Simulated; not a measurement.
## MgTe (F-43m): phonons and vibrational spectra

Aim: the vibrations of MgTe (F-43m), their spectra, and whether the structure is stable.

Program: an electronic-structure code. Level of theory: DFT PBE+D3(BJ), scalar-relativistic, plane waves, PAW; PAW set soft_1. Results are calculated unless marked as measured.

## (1) Set-up

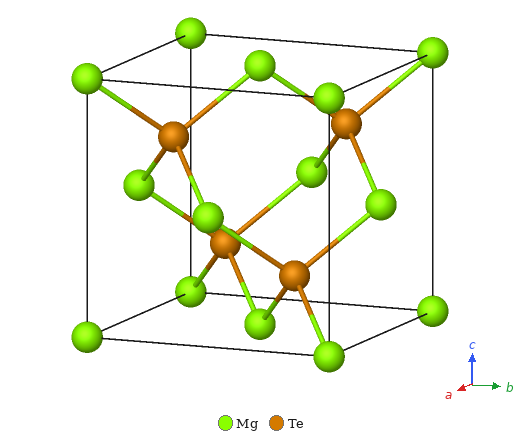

The cell as given, slightly off an axis (magnesium green, tellurium orange). This picture shows the conventional cell, with its axes. Bonds to atoms that aren't drawn are left out. Some periodic images of atoms are drawn too.

## (2) Relaxation

The cell and atoms are relaxed, since residual forces and stress would shift the frequencies.

input.yaml

```yaml
crystal:
  lattice:
    - [0.0, 3.2319988239, 3.2319988239]
    - [3.2319988239, 0.0, 3.2319988239]
    - [3.2319988239, 3.2319988239, 0.0]
  atoms:
    - { symbol: Mg, position: [0.0, 0.0, 0.0] }
    - { symbol: Te, position: [0.75, 0.75, 0.75] }
kpoints:
  mp_grid: { grid: [8, 8, 8] }
hamiltonian:
  xc: pbe
  dispersion: d3bj
  pseudopotentials: { kind: paw, paw: { folder: soft_1 } }
scf:
  occupations: { method: gaussian, width: 0.02 }
output:
  forces: true
  stress: true
  eigenvalues: true
  write_density: true
  write_potential: true
  elf: true
  volumetric_format: npy
relax:
  adjacent_minimum: "off"
  f_tol: 0.005
  max_steps: 80
  cell: { stress_tol: 0.05 }
```

The run is started by

```bash
dft run input.yaml --threads 4 --pin off --max-ram 10240MiB --backend cpu --events-out ev --progress --plain --runs-dir out
```

Numbers of over 12 decimals in the logs are rounded to 6 here.

The log of the run:

```text
Engine: dft, aarch64-unknown-linux-gnu
Pseudopotentials: kind: paw
Pseudopotential: Mg, paw, valence charge 10, recommended cutoff 420 eV (normal), soft_1/Mg.paw
Pseudopotential: Te, paw, valence charge 16, recommended cutoff 420 eV (normal), soft_1/Te.paw
Functional definition: PBE
  parameter kappa = 0.804
  parameter beta = 0.066725
  exchange = pbe_x(kappa = kappa, mu = beta*pi^2/3)
  correlation = pbe_c(beta = beta)
Crystal: 2 atoms, lattice volume = 67.522 Å³
Basis set: ecut = 420 eV, 1363 PW (Γ), exchange–correlation on 64×64×64 points (8 copies of the dense FFT grid, shifted against one another)
Bands: 17, of which v1, the nominal top of the filled ones, is band 13 counted from 1 (12 counted from 0)
Symmetry: 24 space group operations
Space group: F-43m (ITA 216), of the structure as read, at distance tolerance 4.1e-5 Å
k-points: 29 of 512 (time reversal used)
Non-local potential: Mg, projectors of the file, l = 0: 3, l = 1: 2, l = 2: 1
Non-local potential: Te, projectors of the file, l = 0: 2, l = 1: 2, l = 2: 2, l = 3: 1
PAW form: soft (Blöchl's): semilocal exchange-correlation on the pseudo side does not see the compensation charge
PAW one-centre angular grid: Mg, 110 points (default); XC on 64 Gauss nodes
PAW one-centre angular grid: Te, 590 points (default); XC on 64 Gauss nodes
Initial density: superposition of atomic densities (chi_scale 0.1, normalization cell, long waves kept (reshape's long-wave potential 0.00 eV rms))
Initial wavefunctions: pseudopotential atomic-orbital guess
Functional: x = pbe(κ = 0.804, μ = 0.219515), c = pbe(β = 0.066725)
SCF iter   1: F=—  HF=-8906.204691 eV  |F-HF|=—  |Δ(HF+E_count)|=         —  Δρ=2.73e-2  dr2=3.57e-1  ethr=3.10e-3  ⟨swp⟩=7.0  Hψ=3087  notcnv=0
preconditioner: auto → none  [insulator: Δε(μ)=2.178 eV  Ē_g=9.084 eV  σ=0.020 eV  W_gap=1.00  n_scr=14 (ndim 8)  ℏωp=12.8 eV  f_vac=0.035  D(μ)=0.00/eV (n_scr^D=0)  ε∞_Penn≈3.0]
SCF iter   2: F=—  HF=-8906.170688 eV  |F-HF|=—  |Δ(HF+E_count)|=   3.40e-2  Δρ=1.12e-2  dr2=6.51e-2  ethr=1.37e-3  ⟨swp⟩=2.3  Hψ=1211  notcnv=0
SCF iter   3: F=—  HF=-8906.194578 eV  |F-HF|=—  |Δ(HF+E_count)|=   2.39e-2  Δρ=2.43e-3  dr2=3.22e-3  ethr=2.50e-4  ⟨swp⟩=2.9  Hψ=767  notcnv=0
SCF iter   4: F=—  HF=-8906.195494 eV  |F-HF|=—  |Δ(HF+E_count)|=   9.15e-4  Δρ=6.45e-4  dr2=2.20e-4  ethr=1.24e-5  ⟨swp⟩=2.4  Hψ=891  notcnv=0
SCF iter   5: F=—  HF=-8906.195575 eV  |F-HF|=—  |Δ(HF+E_count)|=   8.10e-5  Δρ=1.08e-4  dr2=5.02e-6  ethr=8.46e-7  ⟨swp⟩=2.2  Hψ=796  notcnv=0
SCF iter   6: F=—  HF=-8906.195576 eV  |F-HF|=—  |Δ(HF+E_count)|=   1.31e-6  Δρ=1.57e-5  dr2=1.05e-7  ethr=1.93e-8  ⟨swp⟩=2.3  Hψ=732  notcnv=0
SCF iter   7: F=-8906.195576 eV  HF=-8906.195576 eV  |F-HF|=9.13e-9  |Δ(HF+E_count)|=   1.05e-7  Δρ=3.01e-6  dr2=4.30e-9  ethr=3.85e-10  ⟨swp⟩=11.0  Hψ=3842  notcnv=0
SCF 1 converged in 7 iterations: F = -8906.195576 eV  dr2 = 4.30e-9
  greatest PAW one-centre occupation: 1.000 electrons in one spin orbital (limit 2), on the Mg atom at site 0 (counted from 0), in its partial waves of l = 0
relax step   1: F+E_penalty+E_count = -8906.19557607 eV  Δ(F+E_penalty+E_count) = +0.000e0 eV  max|allowed force component| = 1.156e-16 eV/Å  Δτ_max = 0.0000 Å  P = -0.878 GPa  Ω = 67.522 Å³  (7 SCF iters, dr2 threshold 1.00e-7 eV, accepted)
Crystal: 2 atoms, lattice volume = 65.444 Å³
Basis set: ecut = 420 eV, 1243 PW (Γ), exchange–correlation on 64×64×64 points (8 copies of the dense FFT grid, shifted against one another)
Initial density: handed on by an earlier stage of this run
Initial wavefunctions: those handed on with the density
iter 1 solved again at ethr=2.91e-6 eV; its pass at ethr=3.10e-3 eV (dr2=7.55e-4 eV) is discarded
SCF iter   1: F=—  HF=-8906.200220 eV  |F-HF|=—  |Δ(HF+E_count)|=         —  Δρ=8.19e-4  dr2=7.75e-4  ethr=2.91e-6  ⟨swp⟩=2.3  Hψ=3840  notcnv=0
preconditioner: auto → none  [insulator: Δε(μ)=2.544 eV  Ē_g=9.270 eV  σ=0.020 eV  W_gap=1.00  n_scr=14 (ndim 8)  ℏωp=13.0 eV  f_vac=0.093  D(μ)=0.00/eV (n_scr^D=0)  ε∞_Penn≈3.0]
SCF iter   2: F=—  HF=-8906.199987 eV  |F-HF|=—  |Δ(HF+E_count)|=   2.33e-4  Δρ=3.57e-4  dr2=1.10e-4  ethr=2.91e-6  ⟨swp⟩=2.3  Hψ=880  notcnv=0
SCF iter   3: F=—  HF=-8906.199992 eV  |F-HF|=—  |Δ(HF+E_count)|=   4.53e-6  Δρ=8.64e-5  dr2=3.66e-6  ethr=4.24e-7  ⟨swp⟩=2.0  Hψ=617  notcnv=0
SCF iter   4: F=—  HF=-8906.199995 eV  |F-HF|=—  |Δ(HF+E_count)|=   3.15e-6  Δρ=2.59e-5  dr2=5.21e-7  ethr=1.41e-8  ⟨swp⟩=2.1  Hψ=757  notcnv=0
SCF iter   5: F=-8906.199995 eV  HF=-8906.199995 eV  |F-HF|=1.19e-8  |Δ(HF+E_count)|=   2.26e-7  Δρ=4.41e-6  dr2=1.07e-8  ethr=7.69e-10  ⟨swp⟩=12.0  Hψ=3989  notcnv=0
SCF 2 converged in 5 iterations: F = -8906.199995 eV  dr2 = 1.07e-8
relax step   2: F+E_penalty+E_count = -8906.19999513 eV  Δ(F+E_penalty+E_count) = -4.419e-3 eV  max|allowed force component| = 7.055e-17 eV/Å  Δτ_max = 0.0000 Å  P = +0.252 GPa  Ω = 65.444 Å³  energy of the carried Pulay correction = +1.573e-4 eV  (5 SCF iters, dr2 threshold 2.00e-7 eV, accepted)
Crystal: 2 atoms, lattice volume = 65.896 Å³
iter 1 solved again at ethr=2.45e-7 eV; its pass at ethr=3.10e-3 eV (dr2=6.37e-5 eV) is discarded
SCF iter   1: F=—  HF=-8906.200314 eV  |F-HF|=—  |Δ(HF+E_count)|=         —  Δρ=1.80e-4  dr2=3.84e-5  ethr=2.45e-7  ⟨swp⟩=3.2  Hψ=3677  notcnv=0
preconditioner: auto → none  [insulator: Δε(μ)=2.532 eV  Ē_g=9.250 eV  σ=0.020 eV  W_gap=1.00  n_scr=14 (ndim 8)  ℏωp=12.9 eV  f_vac=0.104  D(μ)=0.00/eV (n_scr^D=0)  ε∞_Penn≈3.0]
SCF iter   2: F=—  HF=-8906.200299 eV  |F-HF|=—  |Δ(HF+E_count)|=   1.45e-5  Δρ=7.86e-5  dr2=5.48e-6  ethr=1.48e-7  ⟨swp⟩=2.3  Hψ=803  notcnv=0
SCF iter   3: F=—  HF=-8906.200300 eV  |F-HF|=—  |Δ(HF+E_count)|=   2.85e-7  Δρ=1.86e-5  dr2=1.80e-7  ethr=2.11e-8  ⟨swp⟩=2.0  Hψ=609  notcnv=0
SCF iter   4: F=-8906.200300 eV  HF=-8906.200300 eV  |F-HF|=5.94e-9  |Δ(HF+E_count)|=   1.35e-7  Δρ=5.91e-6  dr2=2.73e-8  ethr=6.11e-10  ⟨swp⟩=10.9  Hψ=3756  notcnv=0
SCF 3 converged in 4 iterations: F = -8906.200300 eV  dr2 = 2.73e-8
relax step   3: F+E_penalty+E_count = -8906.20029974 eV  Δ(F+E_penalty+E_count) = -3.046e-4 eV  max|allowed force component| = 6.765e-17 eV/Å  Δτ_max = 0.0000 Å  P = -0.010 GPa  Ω = 65.896 Å³  energy of the carried Pulay correction = +1.226e-4 eV  (4 SCF iters, dr2 threshold 1.59e-7 eV, accepted)
Initial wavefunctions: pseudopotential atomic-orbital guess (no wavefunctions were taken with the density)
iter 1 solved again at ethr=3.82e-7 eV; its pass at ethr=3.10e-3 eV (dr2=9.92e-5 eV) is discarded
SCF iter   1: F=—  HF=-8906.200171 eV  |F-HF|=—  |Δ(HF+E_count)|=         —  Δρ=1.26e-5  dr2=3.54e-8  ethr=3.82e-7  ⟨swp⟩=3.1  Hψ=4375  notcnv=0
eigensolver tolerance schedule: the retry pair's looser diagonalisation over-reported the residual by 2799.80 of it (diagonalisation noise at 0.53 of the residual, at the tolerance the schedule requests for it); recorded, not acted on — ethr = c·dr2/N_el stays at c = 1.0e-1
preconditioner: auto → none  [insulator: Δε(μ)=2.528 eV  Ē_g=9.248 eV  σ=0.020 eV  W_gap=1.00  n_scr=14 (ndim 8)  ℏωp=12.9 eV  f_vac=0.102  D(μ)=0.00/eV (n_scr^D=0)  ε∞_Penn≈3.0]
SCF iter   2: F=—  HF=-8906.200168 eV  |F-HF|=—  |Δ(HF+E_count)|=   2.68e-6  Δρ=6.31e-6  dr2=7.57e-9  ethr=1.36e-10  ⟨swp⟩=3.5  Hψ=1176  notcnv=0
SCF iter   3: F=—  HF=-8906.200168 eV  |F-HF|=—  |Δ(HF+E_count)|=   2.81e-8  Δρ=1.02e-6  dr2=4.42e-10  ethr=2.91e-11  ⟨swp⟩=2.0  Hψ=841  notcnv=0
SCF iter   4: F=—  HF=-8906.200168 eV  |F-HF|=—  |Δ(HF+E_count)|=  4.55e-11  Δρ=3.93e-7  dr2=4.42e-11  ethr=1.70e-12  ⟨swp⟩=2.0  Hψ=865  notcnv=0
SCF iter   5: F=-8906.200168 eV  HF=-8906.200168 eV  |F-HF|=3.64e-12  |Δ(HF+E_count)|=  1.62e-10  Δρ=3.51e-8  dr2=5.81e-13  ethr=1.00e-12  ⟨swp⟩=7.0  Hψ=2595  notcnv=0
SCF 4 converged in 5 iterations: F = -8906.200168 eV  dr2 = 5.81e-13
relax step   4: F+E_penalty+E_count = -8906.20016841 eV  Δ(F+E_penalty+E_count) = +1.313e-4 eV  max|allowed force component| = 7.055e-17 eV/Å  Δτ_max = 0.0000 Å  P = -0.009 GPa  Ω = 65.896 Å³  stress off target by 9.47e-3 GPa  SCF on the basis re-selected at this cell (its energy is not comparable with the rows above)  (5 SCF iters)
basis re-selected at this cell: Δ(F+E_penalty+E_count) = +1.313e-4 eV, ΔP = +0.001 GPa vs the last step (what re-selecting the basis moved, of the pressure what is left beyond the Pulay correction that the steps carried, after the strain that the cell walked since its last selection, with what the two solves' SCF thresholds leave and, on support functions, any second-order correction that the steps lacked; it is no m [...]
SCF converged after 5 iterations
Free energy (F): -8906.200168 eV
Harris-Foulkes:  -8906.200168 eV  (|F-HF|=3.64e-12)
Internal energy: -8906.200168 eV  (E = F + TS)
E sigma→0 (E₀):  -8906.200168 eV
Fermi energy:    5.774090 eV
--- Per-component energies (eV) ---
  E_band       = -662.709884
  E_kinetic    = 242.938358
  E_local      = -3745.533355  (includes V_loc(G=0)·N_el)
  E_nonlocal   = 263.196970
  E_hartree    = 1579.394869
  E_xc         = -148.404398
  E_vxc        = -135.483897  (∫ρ·V_xc dr)
  E_paw        = -4976.190147  (= ΣΔE_a)
  E_vpaw       = -446.617629  (= ΣTr[D̂ρ^β])
  E_aug_tail   = -0.000068  (compensation charges beyond the density's cutoff)
  E_ewald      = -2121.005276
  E_disp       = -0.597120  (pairwise vdW)
  E_smearing   = -0.000000  (= −TS)
  E_closure    = 0.000000  (closes the sum)
  Σ components = -8906.200168   (vs F -8906.200168, Δ=0.00e0)
--- Forces (eV/Å), atoms counted from 1 ---
  atom   1  Mg     0.00000000     0.00000000     0.00000000
  atom   2  Te    -0.00000000    -0.00000000    -0.00000000
  max |Σ_I F_I| component: 9.02e-17 eV/Å
--- Stress (GPa, compression-positive) ---
       -0.009467      -0.000000      -0.000000
        0.000000      -0.009467       0.000000
       -0.000000       0.000000      -0.009467
  P = ⅓ Tr σ = -0.0095 GPa (-0.095 kbar)
--- Band table (eV; the first three rows and the last of 29) ---
  k-point 0: bands = [... 9 lower, -5.7572, 4.5098, 4.5098, 4.5098, 7.0382, 10.0180, 10.0180, 10.0180]
  k-point 1: bands = [... 9 lower, -5.6788, 3.7203, 4.4371, 4.4371, 7.6857, 9.9683, 10.1907, 10.1907]
  k-point 2: bands = [... 9 lower, -5.4742, 2.4953, 4.2776, 4.2776, 8.0450, 10.3499, 10.3499, 10.7023]
  k-point 28: bands = [... 9 lower, -4.9167, 1.7709, 2.5767, 3.0195, 9.0945, 10.2557, 10.7667, 10.9406]
--- Relaxed structure (3 steps of the walk, 3 accepted, 1 SCFs on fresh bases) ---
  F+E_penalty+E_count = -8906.20016841 eV   max|allowed force component| = 7.055e-17 eV/Å   (the final SCF, on the basis selected at the relaxed cell)
  cell:  # Å, volume = 65.8960 Å³
    - [0, 3.205849, 3.205849]
    - [3.205849, 0, 3.205849]
    - [3.205849, 3.205849, 0]
  atoms:
    - { symbol: Mg, position: [0, 0, 0] }
    - { symbol: Te, position: [0.750000, 0.750000, 0.750000] }
```

Run time: 3.5 s. Hardware: 4 threads of Arm Neoverse V2, shared host; peak memory 0.51 GiB; 12 s of CPU time.

The steps of the relaxation:

```
step  energy less that of the first step (eV)  largest force component (eV/Å)  pressure (GPa)  volume (Å³)
   1                                   0.0000                          0.0000           -0.88        67.52
   2                                  -0.0044                          0.0000            0.25        65.44
   3                                  -0.0047                          0.0000           -0.01        65.90
  4*                                  -0.0046                          0.0000           -0.01        65.90
```

Relaxation steps marked * repeat the geometry before them on a plane-wave basis chosen anew for their cell, so energy and pressure can jump there.

Forces are held to the 24 operations that the run works with; a distortion that breaks them can't arise in this run.

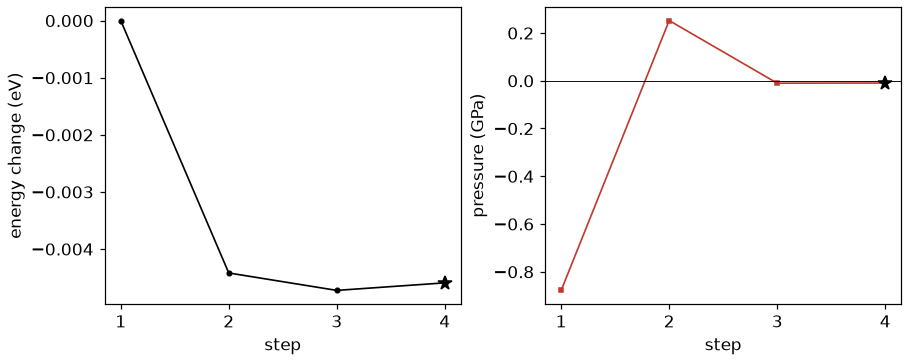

Energy and pressure along the relaxation. Stars mark steps on a basis chosen anew.

```
conventional cell, symmetrised  before  after  change
                         a (Å)   6.464  6.412  -0.8 %
                         b (Å)   6.464  6.412  -0.8 %
                         c (Å)   6.464  6.412  -0.8 %
              volume (Å³/atom)   33.76  32.95  -2.4 %
```

The relaxed structure:

```xyz
2
Lattice="0.0000 3.2058 3.2058 3.2058 0.0000 3.2058 3.2058 3.2058 0.0000" Properties=species:S:1:pos:R:3 pbc="T T T"
Mg    0.0000    0.0000    0.0000
Te    4.8088    4.8088    4.8088
```

Numbers from this step:

```yaml
pressure: -0.009467 GPa
gap_on_the_k_mesh: 2.528 eV
volume_per_atom: 32.95 Å³
direct_gap_on_mesh: 2.528 eV
```

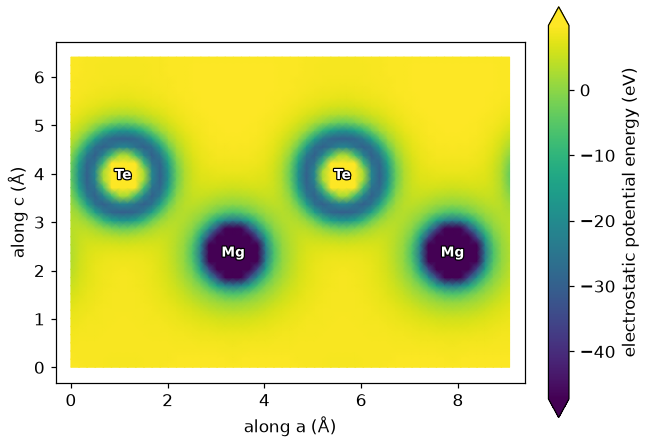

Electrostatic potential energy in the ac plane of a cell with a along [110], b along [-110] and c along [001] of the cube at fractional y = 0.000, with atoms of Mg and Te within 0.2 Å of it. With pseudopotentials it is smooth inside the atoms' cores, unlike the true potential. The map starts off the cell's origin, so that atoms lie inside it.

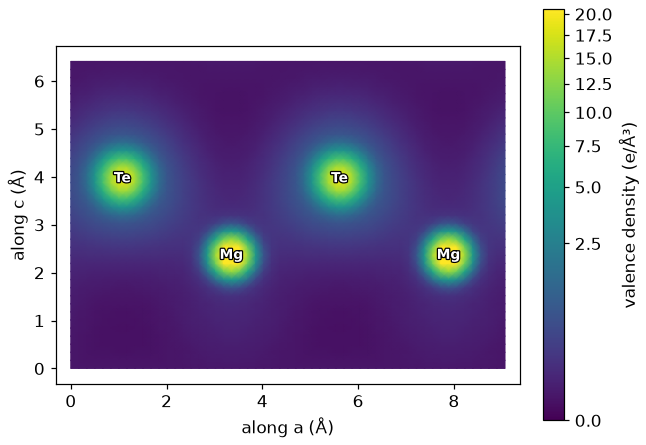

Valence density in the ac plane of a cell with a along [110], b along [-110] and c along [001] of the cube at fractional y = 0.000, with atoms of Mg and Te within 0.2 Å of it. It is the smooth field of the valence electrons, not physical close to the nuclei. The map starts off the cell's origin, so that atoms lie inside it. The colour scale is stretched toward low values.

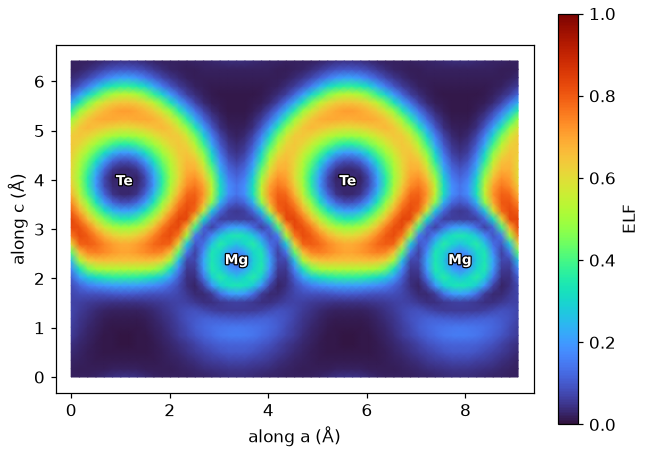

ELF in the ac plane of a cell with a along [110], b along [-110] and c along [001] of the cube at fractional y = 0.000, with atoms of Mg and Te within 0.2 Å of it. It is the smooth field of the valence electrons, not physical close to the nuclei. The map starts off the cell's origin, so that atoms lie inside it.

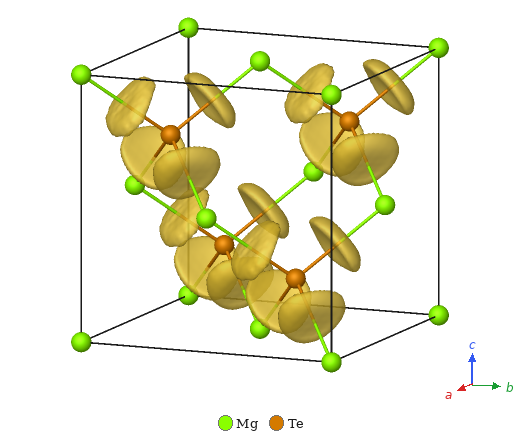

Surface of ELF = 0.75. Bonds to atoms that aren't drawn are left out.

In this step the volume went from 33.76 to 32.95 Å³/atom.

## (3) Tight relaxation

Phonons need a cell at rest on their own settings, so the relaxation is repeated with tight tolerances on forces and stress on the k mesh and occupations of the first response run.

input.yaml, the sections that differ from step 2:

```yaml
crystal:
  lattice:
    - [0.0, 3.205848727, 3.205848727]
    - [3.205848727, 0.0, 3.205848727]
    - [3.205848727, 3.205848727, 0.0]
  atoms:
    - { symbol: Mg, position: [0.0, 0.0, 0.0] }
    - { symbol: Te, position: [0.75, 0.75, 0.75] }
scf:
  occupations: { method: fixed }
output:
  forces: true
  stress: true
  eigenvalues: true
relax:
  adjacent_minimum: "off"
  f_tol: 0.001
  max_steps: 60
  cell: { stress_tol: 0.01 }
# kpoints, hamiltonian: as in step 2
```

The log of the run:

```text
[...]
Crystal: 2 atoms, lattice volume = 65.896 Å³
Basis set: ecut = 420 eV, 1243 PW (Γ), exchange–correlation on 64×64×64 points (8 copies of the dense FFT grid, shifted against one another)
Bands: 17, of which v1, the nominal top of the filled ones, is band 13 counted from 1 (12 counted from 0)
Symmetry: 24 space group operations
[...]
k-points: 29 of 512 (time reversal used)
[...]
k-point 28: bands = [... 9 lower, -4.9167, 1.7709, 2.5767, 3.0195, 9.0945, 10.2557, 10.7667, 10.9406]
--- Relaxed structure (1 steps of the walk, 1 accepted, 1 SCFs on fresh bases) ---
[...]
cell:  # Å, volume = 65.8960 Å³
    - [0.0, 3.205848727, 3.205848727]
    - [3.205848727, 0.0, 3.205848727]
    - [3.205848727, 3.205848727, 0.0]
  atoms:
    - { symbol: Mg, position: [0.0, 0.0, 0.0] }
    - { symbol: Te, position: [0.75, 0.75, 0.75] }
[key lines of the parts left out:]
SCF converged after 7 iterations
Free energy (F): -8906.200168 eV
Fermi energy:    4.509814 eV
P = ⅓ Tr σ = -0.0095 GPa (-0.095 kbar)
```

Wall time 1.9 s (4 threads); peak memory 0.51 GiB.

Little changed from the start: no atom moved by 0.005 Å and no cell edge by 0.1 %.

Numbers from this step:

```yaml
pressure: -0.009466 GPa
```

The forces vanish by symmetry and the pressure is -0.009 GPa, within the tolerances set. The cell now holds 32.95 Å³/atom.

[end of part 1 of 3]

[Logs are printed without paths, hosts, clocks, repeated set-up lines and the standing remarks that a program may print on its own settings, such as how far it seeks lower states.]

[Hosts, paths, dates, database ids (printed as entryN), source tags and the programs' standing remarks are cut or masked in the printed files.]
